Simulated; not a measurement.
# Spin-resolved bands of monolayer Tl₂NiF₄

A single sheet of Tl₂NiF₄, cut from the crystal (space group I4/mmm), with relaxed atoms (a = 4.052 Å in the plane). The run ends with a net moment of 2.0 μB a cell. Taken from a PBEsol+U calculation by the program (a plane-wave cutoff of 420 eV and 10 × 10 × 1 k-points). Zero is the highest filled state on the path.

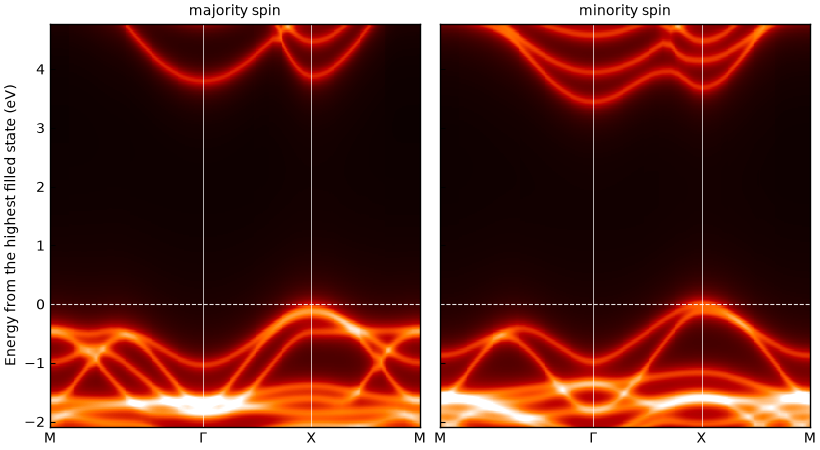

Both spins have a gap on this path: 3.88 eV for the majority, 3.44 eV for the minority. At Γ, 6 majority and 5 minority levels are filled in the window shown. The state was reached from one start with parallel moments; other magnetic orders weren't compared here. For this picture levels are drawn 200 meV wide (full width at half height), and joined by number between the computed points, so a crossing can look like a narrow gap; bright means much weight. Whether Tl₂NiF₄ takes this crystal structure at room conditions isn't tested here. Spin–orbit coupling is left out. It splits the 6p states of Tl by over 1 eV, so the real states there look different.

The run (SCF, states at listed k-points, fields at the nuclei and DOS, PBEsol+U, spin-polarised, Tl2NiF4, 7 atoms, k-mesh 10×10×1, cutoff 420 eV) took 37 s on 4 threads of Arm Neoverse V2, shared host.
